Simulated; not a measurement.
**MgSiH (quartet): correlated methods under varied settings at scale of all distances = 0.864**

What do other methods and options give for MgSiH (quartet) at this geometry, and how long do they take?

The runs use an electronic-structure code, Gaussian basis; the settings change from run to run.

14 further runs of the same task are left out: 10 that didn't finish, 4 set aside as unsound or not needed.

## (1) The geometry

The geometry derives from a PBE0/def2-TZVP stationary point (not a proven minimum). All distances are scaled together.

3 atoms, charge 0, spin multiplicity 4.

Atoms are counted from 1 here; the program's logs count them from 0.

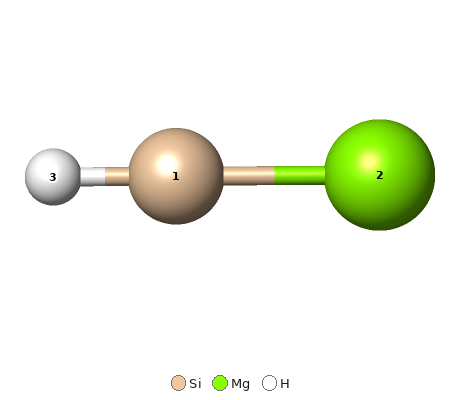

The geometry (silicon light orange, magnesium green, hydrogen white); atoms are numbered from 1 in the order of the file.

## (2) CISDT/6-31G

The input, in.yaml:

```yaml
crystal:
  periodic: [false, false, false]
  atoms:
    - {symbol: Si, position_ang: [0.000000, 0.000000, 0.282989]}
    - {symbol: Mg, position_ang: [0.000000, 0.000000, -1.859040]}
    - {symbol: H, position_ang: [0.000000, 0.000000, 1.576051]}
basis:
  gaussian: {orbitals: 6-31G}
magnetization: {spin_polarized: false, initial_magnetization: 3}
correlation: {active_space: {ras: {orbitals: [2, 3, 13], electrons: 7, max_holes: 3, max_particles: 3}, fixed_orbitals: true}}
```

Launch:

```bash
$ dft run in.yaml --threads 1 --pin off --events-out ev --progress --plain --max-ram 2393MiB
```

What it wrote:

```text
Functional definition: HF
  name "HF"
  cite "Fock, Z. Phys. 61, 126 (1930) doi:10.1007/BF01340294"
  parent pbe
  exchange = exact_x
  correlation = 0
304 factors; integrals over basis functions are off by at most 1.3e-4 eV
mean field evaluation 1: about -13304.5531 eV, gradient 6.5e0 eV
mean field evaluation 2: about -13304.5830 eV, gradient 6.5e0 eV
mean field evaluation 4: about -13305.2884 eV, gradient 6.7e-1 eV
mean field evaluation 8: about -13305.3010 eV, gradient 2.0e-3 eV
mean field -13305.30104662 eV, -488.9607948062 hartree, gradient 5.6e-6 eV, S^2 3.750000; 0 other end points of the search recorded, 0 dependent functions left out
reference -13305.30104662 eV, -488.9607948062 hartree; 15, 12 occupied and 13, 16 virtual orbitals, 304 factors
state -13306.75552614 eV, -489.0142459427 hartree
Total energy: -13306.75552614 eV, -489.0142459427 hartree
```

Run time: 1.9 s. Hardware: 1 thread of Arm Neoverse V1, shared host.

From the report: 23,613 determinants.

## (3) HF/6-31G

The input, in.yaml:

```yaml
crystal:
  periodic: [false, false, false]
  atoms:
    - {symbol: Si, position_ang: [0.000000, 0.000000, 0.282989]}
    - {symbol: Mg, position_ang: [0.000000, 0.000000, -1.859040]}
    - {symbol: H, position_ang: [0.000000, 0.000000, 1.576051]}
basis:
  gaussian: {orbitals: 6-31G}
magnetization: {spin_polarized: true, initial_magnetization: 3}
hamiltonian: {xc: hf}
output: {forces: true, orbitals: {seedname: orbitals}}
```

The command is unchanged.

What it wrote, cut to the lines that bear on the results:

```text
Functional definition: HF
  name "HF"
  cite "Fock, Z. Phys. 61, 126 (1930) doi:10.1007/BF01340294"
  parent pbe
[...]
304 factors; integrals over basis functions are off by at most 1.3e-4 eV
[...]
mean field -13305.41014030 eV, -488.9648039251 hartree, gradient 7.6e-6 eV, S^2 3.766322; 0 other end points of the search recorded, 0 dependent functions left out
[...]
reference -13305.41014030 eV, -488.9648039251 hartree; 15, 12 occupied and 13, 16 virtual orbitals, 304 factors
Total energy: -13305.41014030 eV, -488.9648039251 hartree
Atom 0 at     0.000000     0.000000     0.282989 Å, force    -0.000000     0.000000    -0.980074 eV/Å
Atom 1 at     0.000000     0.000000    -1.859040 Å, force    -0.000000    -0.000000    -4.761352 eV/Å
Atom 2 at     0.000000     0.000000     1.576051 Å, force     0.000000    -0.000000     5.741427 eV/Å
Dipole moment:    -0.000000    -0.000000    -0.181467 e Å
```

It took 0.33 s on 1 thread of Arm Neoverse V1, shared host.

From the report: ⟨S²⟩ of the determinant 3.766 (pure quartet: 3.75).

## (4) CCSD/6-31G

The input, in.yaml:

```yaml
crystal:
  periodic: [false, false, false]
  atoms:
    - {symbol: Si, position_ang: [0.000000, 0.000000, 0.282989]}
    - {symbol: Mg, position_ang: [0.000000, 0.000000, -1.859040]}
    - {symbol: H, position_ang: [0.000000, 0.000000, 1.576051]}
basis:
  gaussian: {orbitals: 6-31G}
magnetization: {spin_polarized: false, initial_magnetization: 3}
hamiltonian: {xc: {name: PBE}}
correlation: {method: ccsd, electrons: outside_noble_gas}
output: {forces: true}
```

Launched as before.

What it wrote, cut to the lines that bear on the results:

```text
Functional definition: PBE
  name "PBE"
  cite "Perdew, Burke & Ernzerhof, Phys. Rev. Lett. 77, 3865 (1996) doi:10.1103/PhysRevLett.77.3865"
  parent pbe
[...]
304 factors; integrals over basis functions are off by at most 1.3e-4 eV
[...]
mean field -13325.51044089 eV, -489.7034763474 hartree, gradient 8.6e-6 eV, S^2 3.750000; 0 other end points of the search recorded, 0 dependent functions left out
10 core orbitals not correlated: weight in the atoms' cores, before any rotation towards them, 1.000 or more for the frozen orbitals, at most 0.000 for the correlated occupied ones
reference -13305.02980970 eV, -488.9508270335 hartree; 5, 2 occupied and 13, 16 virtual orbitals, 304 factors
second order -1.04121712 eV of doubles, -0.14759746 eV of singles
cycle   1  -1.45009150 eV  change   -2.6e-1 eV  update   5.0e-2
[...]
cycle  11  -1.57764655 eV  change    2.3e-7 eV  update   9.6e-7
[...]
Total energy: -13306.60745625 eV, -489.0088044747 hartree
Atom 0 at     0.000000     0.000000     0.282989 Å, force     0.000000     0.000000    -1.250057 eV/Å
Atom 1 at     0.000000     0.000000    -1.859040 Å, force     0.000000     0.000000    -4.845924 eV/Å
Atom 2 at     0.000000     0.000000     1.576051 Å, force    -0.000000     0.000000     6.095981 eV/Å
Dipole moment:    -0.000000    -0.000000    -0.098078 e Å
```

It took 2.1 s on 1 thread of Arm Neoverse V1, shared host.

From the report: correlation -1.5776 eV; T1 0.029; largest double amplitude 0.05. The orbitals are Kohn-Sham ones, so correlation energy and T1 don't compare with those on Hartree-Fock orbitals.

## (5) CCSD on UHF/6-31G

The input, in.yaml:

```yaml
crystal:
  periodic: [false, false, false]
  atoms:
    - {symbol: Si, position_ang: [0.000000, 0.000000, 0.282989]}
    - {symbol: Mg, position_ang: [0.000000, 0.000000, -1.859040]}
    - {symbol: H, position_ang: [0.000000, 0.000000, 1.576051]}
basis:
  gaussian: {orbitals: 6-31G, fitting: {mean_field: def2-universal-jkfit}}
magnetization: {spin_polarized: true, initial_magnetization: 3}
correlation: {method: ccsd, electrons: outside_noble_gas}
accuracy: high
```

Same command.

What it wrote, cut to the lines that bear on the results:

```text
Functional definition: HF
  name "HF"
  cite "Fock, Z. Phys. 61, 126 (1930) doi:10.1007/BF01340294"
  parent pbe
[...]
258 factors; integrals over basis functions are off by at most 4.5e-2 eV
[...]
mean field -13305.41007485 eV, -488.9648015200 hartree, gradient 1.2e-8 eV, S^2 3.766326; 1 other end points of the search recorded, 0 dependent functions left out
determinant -13305.41007485 eV, -488.9648015200 hartree, with singles and doubles -13306.74053574 eV, -489.0136950556 hartree
determinant -13302.11839979 eV, -488.8438346925 hartree, with singles and doubles -13303.55194296 eV, -488.8965164324 hartree
10 core orbitals not correlated: weight in the atoms' cores, before any rotation towards them, 1.000 or more for the frozen orbitals, at most 0.000 for the correlated occupied ones
reference -13305.41007485 eV, -488.9648015200 hartree; 5, 2 occupied and 13, 16 virtual orbitals, 258 factors
second order -0.92547312 eV of doubles, -0.00000000 eV of singles
cycle   1  -1.33038791 eV  change    7.3e-5 eV  update   3.3e-4
[...]
cycle  15  -1.33035635 eV  change  -2.4e-10 eV  update  8.3e-10
Total energy: -13306.74043121 eV, -489.0136912143 hartree
```

It took 0.42 s on 1 thread of Arm Neoverse V1, shared host.

From the report: ⟨S²⟩ of the determinant 3.766 (pure quartet: 3.75); correlation -1.3304 eV; T1 0.020; largest double amplitude 0.05.

## (6) BCCD(T) on ROHF/def2-mTZVP

The input, in.yaml:

```yaml
crystal:
  periodic: [false, false, false]
  atoms:
    - {symbol: Si, position_ang: [0.000000, 0.000000, 0.282989]}
    - {symbol: Mg, position_ang: [0.000000, 0.000000, -1.859040]}
    - {symbol: H, position_ang: [0.000000, 0.000000, 1.576051]}
basis:
  gaussian: {orbitals: def2-mTZVP}
magnetization: {spin_polarized: false, initial_magnetization: 3}
correlation: {method: bccd_t, electrons: valence}
```

Launched as before.

What it wrote, cut to the lines that bear on the results:

```text
Functional definition: HF
  name "HF"
  cite "Fock, Z. Phys. 61, 126 (1930) doi:10.1007/BF01340294"
  parent pbe
[...]
364 factors; integrals over basis functions are off by at most 6.5e-4 eV
[...]
mean field -13306.30412257 eV, -488.9976571677 hartree, gradient 1.7e-6 eV, S^2 3.750000; 0 other end points of the search recorded, 0 dependent functions left out
6 core orbitals not correlated: weight in the atoms' cores, before any rotation towards them, 1.000 or more for the frozen orbitals, at most 0.000 for the correlated occupied ones
reference -13306.30412257 eV, -488.9976571677 hartree; 9, 6 occupied and 24, 27 virtual orbitals, 364 factors
second order -3.74332386 eV of doubles, -0.08461297 eV of singles
cycle   1  -4.20420995 eV  change   -3.7e-1 eV  update   5.3e-2
[...]
cycle   9  -4.35636553 eV  change    1.2e-5 eV  update   9.3e-6
perturbative correction -0.09070662 eV, -0.0033334068 hartree
Total energy: -13310.75119472 eV, -489.1610840548 hartree
```

Run time: 1.2 s. Hardware: 1 thread of Arm Neoverse V1, shared host.

From the report: correlation -4.4471 eV; largest double amplitude 0.03.

## (7) CCSD(T)/6-31G

in.yaml, as its differences from that of step 6:

```diff
@@ -7,4 +7,5 @@
 basis:
-  gaussian: {orbitals: def2-mTZVP}
+  gaussian: {orbitals: 6-31G}
 magnetization: {spin_polarized: false, initial_magnetization: 3}
-correlation: {method: bccd_t, electrons: valence}
+hamiltonian: {xc: {name: r2SCAN}}
+correlation: {method: ccsd_t, electrons: outside_noble_gas}
```

The command is unchanged.

What it wrote, cut to the lines that bear on the results:

```text
Functional definition: r2SCAN
  name "r2SCAN"
  cite "Furness, Kaplan, Ning, Perdew & Sun, J. Phys. Chem. Lett. 11, 8208 (2020) doi:10.1021/acs.jpclett.0c02405"
  cite "Furness, Kaplan, Ning, Perdew & Sun, J. Phys. Chem. Lett. 11, 9248 (2020) doi:10.1021/acs.jpclett.0c03077"
  parent r2scan
[...]
304 factors; integrals over basis functions are off by at most 1.3e-4 eV
[...]
mean field -13331.60045641 eV, -489.9272802899 hartree, gradient 9.0e-6 eV, S^2 3.750000; 0 other end points of the search recorded, 0 dependent functions left out
[...]
10 core orbitals not correlated: weight in the atoms' cores, before any rotation towards them, 1.000 or more for the frozen orbitals, at most 0.000 for the correlated occupied ones
reference -13305.15266568 eV, -488.9553419074 hartree; 5, 2 occupied and 13, 16 virtual orbitals, 304 factors
second order -1.01577527 eV of doubles, -0.11527859 eV of singles
cycle   1  -1.39320124 eV  change   -2.6e-1 eV  update   5.1e-2
[...]
cycle  10  -1.52457858 eV  change   -5.7e-7 eV  update   2.9e-6
perturbative correction -0.02705768 eV, -0.0009943515 hartree
Total energy: -13306.70430194 eV, -489.0123634881 hartree
```

Wall time 2.5 s (1 thread of Arm Neoverse V1, shared host).

From the report: correlation -1.5516 eV; T1 0.026; largest double amplitude 0.05. The orbitals are Kohn-Sham ones, so correlation energy and T1 don't compare with those on Hartree-Fock orbitals.

## (8) NEVPT2(5,6)/cc-pVDZ

in.yaml, as its differences from that of step 7:

```diff
@@ -7,5 +7,4 @@
 basis:
-  gaussian: {orbitals: 6-31G}
+  gaussian: {orbitals: cc-pVDZ}
 magnetization: {spin_polarized: false, initial_magnetization: 3}
-hamiltonian: {xc: {name: r2SCAN}}
-correlation: {method: ccsd_t, electrons: outside_noble_gas}
+correlation: {method: sc_nevpt2, electrons: outside_noble_gas, active_space: {window: {electrons: 5, orbitals: 6}}}
```

The command is unchanged.

What it wrote, cut to the lines that bear on the results:

```text
Functional definition: HF
  name "HF"
  cite "Fock, Z. Phys. 61, 126 (1930) doi:10.1007/BF01340294"
  parent pbe
[...]
393 factors; integrals over basis functions are off by at most 9.3e-4 eV
[...]
mean field -13306.70861385 eV, -489.0125219479 hartree, gradient 2.5e-6 eV, S^2 3.750000; 0 other end points of the search recorded, 0 dependent functions left out
reference -13306.70861385 eV, -489.0125219479 hartree; 15, 12 occupied and 26, 29 virtual orbitals, 393 factors
state -13307.24347566 eV, -489.0321777568 hartree
state -13307.24347566 eV, -489.0321777568 hartree; corrected -13308.99991118 eV, -489.0967255717 hartree
state -13307.18918931 eV, -489.0301827702 hartree
state -13307.18918931 eV, -489.0301827702 hartree; corrected -13309.07379869 eV, -489.0994408875 hartree
state -13307.18918931 eV, -489.0301827702 hartree; corrected -13309.07379869 eV, -489.0994408875 hartree
the orbitals are reached from a further start. From the first start the search ends at -13307.24347200 eV, -489.0321776224 hartree
WARN: the results are in doubt because another end's mean lies 0.054 eV lower, and its corrected mean 0.074 eV higher
Total energy: -13309.07379869 eV, -489.0994408875 hartree
In doubt: another end's mean lies 0.054 eV lower, and its corrected mean 0.074 eV higher
```

It took 2.2 s on 1 thread of Arm Neoverse V1, shared host.

From the report: 90 determinants; active occupations 1.97, 1.00, 1.00, 1.00, 0.02, 0.01. The program marks this result as in doubt; its last lines say why.

## (9) CCSD on UHF/6-31++G**

The input, in.yaml:

```yaml
crystal:
  periodic: [false, false, false]
  atoms:
    - {symbol: Si, position_ang: [0.000000, 0.000000, 0.282989]}
    - {symbol: Mg, position_ang: [0.000000, 0.000000, -1.859040]}
    - {symbol: H, position_ang: [0.000000, 0.000000, 1.576051]}
basis:
  gaussian: {orbitals: "6-31++G**"}
magnetization: {spin_polarized: true, initial_magnetization: 3}
correlation: {method: ccsd, electrons: outside_noble_gas}
accuracy: high
```

Launched as before.

What it wrote, cut to the lines that bear on the results:

```text
Functional definition: HF
  name "HF"
  cite "Fock, Z. Phys. 61, 126 (1930) doi:10.1007/BF01340294"
  parent pbe
[...]
826 factors; integrals over basis functions are off by at most 3.7e-9 eV
[...]
mean field -13306.10664995 eV, -488.9904001827 hartree, gradient 5.9e-8 eV, S^2 3.775201; 1 other end points of the search recorded, 0 dependent functions left out
determinant -13306.10664995 eV, -488.9904001827 hartree, with singles and doubles -13308.77566991 eV, -489.0884848569 hartree
determinant -13302.91397431 eV, -488.8730715168 hartree, with singles and doubles -13305.67122207 eV, -488.9743985032 hartree
10 core orbitals not correlated: weight in the atoms' cores, before any rotation towards them, 1.000 or more for the frozen orbitals, at most 0.000 for the correlated occupied ones
reference -13306.10664995 eV, -488.9904001827 hartree; 5, 2 occupied and 37, 40 virtual orbitals, 826 factors
second order -2.07838196 eV of doubles, -0.00000000 eV of singles
cycle   1  -2.66153149 eV  change   -1.1e-1 eV  update   1.7e-2
[...]
cycle  20  -2.67163176 eV  change  -3.2e-10 eV  update  6.4e-10
Total energy: -13308.77828171 eV, -489.0885808390 hartree
```

Run time: 2.4 s. Hardware: 1 thread of Arm Neoverse V1, shared host.

From the report: ⟨S²⟩ of the determinant 3.775 (pure quartet: 3.75); correlation -2.6716 eV; T1 0.021; largest double amplitude 0.04.

## (10) NEVPT2(3,7)/6-31G*

The input, in.yaml:

```yaml
crystal:
  periodic: [false, false, false]
  atoms:
    - {symbol: Si, position_ang: [0.000000, 0.000000, 0.282989]}
    - {symbol: Mg, position_ang: [0.000000, 0.000000, -1.859040]}
    - {symbol: H, position_ang: [0.000000, 0.000000, 1.576051]}
basis:
  gaussian: {orbitals: "6-31G*"}
magnetization: {spin_polarized: false, initial_magnetization: 3}
correlation: {method: sc_nevpt2, electrons: outside_noble_gas, active_space: {window: {electrons: 3, orbitals: 7}, states: [{multiplicity: 4, weights: [1, 1, 1, 1]}], root: 3}}
```

Launched as before.

What it wrote, cut to the lines that bear on the results:

```text
Functional definition: HF
  name "HF"
  cite "Fock, Z. Phys. 61, 126 (1930) doi:10.1007/BF01340294"
  parent pbe
[...]
607 factors; integrals over basis functions are off by at most 1.2e-7 eV
[...]
mean field -13305.88827333 eV, -488.9823749899 hartree, gradient 1.6e-6 eV, S^2 3.750000; 0 other end points of the search recorded, 0 dependent functions left out
reference -13305.88827333 eV, -488.9823749899 hartree; 15, 12 occupied and 25, 28 virtual orbitals, 607 factors
state -13305.93761481 eV, -488.9841882558 hartree
state -13302.59266783 eV, -488.8612637215 hartree
state -13302.56654328 eV, -488.8603036623 hartree
state -13301.78140782 eV, -488.8314504663 hartree
state -13305.93761481 eV, -488.9841882558 hartree; corrected -13308.01727160 eV, -489.0606142333 hartree
state -13302.59266783 eV, -488.8612637215 hartree; corrected -13304.75957206 eV, -488.9408959833 hartree
state -13302.56654328 eV, -488.8603036623 hartree; corrected -13304.74576937 eV, -488.9403887438 hartree
state -13301.78140782 eV, -488.8314504663 hartree; corrected -13303.81614042 eV, -488.9062255098 hartree
Total energy: -13303.81614042 eV, -488.9062255098 hartree
```

Run time: 1.6 s. Hardware: 1 thread of Arm Neoverse V1, shared host.

From the report: 20 determinants; active occupations (of the averaged states) 0.99, 0.76, 0.49, 0.49, 0.26, 0.01, 0.00.

## (11) The runs in one table

Where basis and cores are those of an earlier FCI/6-31G run (-13306.7774 eV), and the state is the same kind, the miss against it is given. † marks a result that the program doubts.

| level | correlated | functions | energy (eV) | from FCI (meV) | time |
| --- | --- | --- | --- | --- | --- |
| CISDT/6-31G | outside noble gas | 28 | -13306.7555 | 21.9 | 1.9 s |
| HF/6-31G |  | 28 | -13305.4101 | 1367.2 | 0.33 s |
| CCSD/6-31G (on PBE orbitals) | outside noble gas | 28 | -13306.6075 | 169.9 | 2.1 s |
| CCSD on UHF/6-31G | outside noble gas | 28 | -13306.7404 | 37.0 | 0.42 s |
| BCCD(T) on ROHF/def2-mTZVP | valence | 39 | -13310.7512 |  | 1.2 s |
| CCSD(T)/6-31G (on r2SCAN orbitals) | outside noble gas | 28 | -13306.7043 | 73.1 | 2.5 s |
| NEVPT2(5,6)/cc-pVDZ † | outside noble gas | 41 | -13309.0738 |  | 2.2 s |
| CCSD on UHF/6-31++G** | outside noble gas | 52 | -13308.7783 |  | 2.4 s |
| NEVPT2(3,7)/6-31G* (excited root 3 of an average) | outside noble gas | 40 | -13303.8161 |  | 1.6 s |

## (12) Results

| quantity | value |
| --- | --- |
| runs | 9 |
| quickest | HF/6-31G, 0.33 s |
| slowest | CCSD(T)/6-31G (on r2SCAN orbitals), 2.5 s |

**Reading.** Total energies in different bases, with other cores or another treatment of relativity can't be set against each other. CCSD(T)/6-31G (on r2SCAN orbitals) took 7 times as long as HF/6-31G; the jobs differ in more than the method. Among the correlated runs with a miss given, it spans +22 to +170 meV. Hartree-Fock, CASSCF and CASCI lack dynamic correlation by design. Cores frozen from Kohn-Sham orbitals shift the total energy.
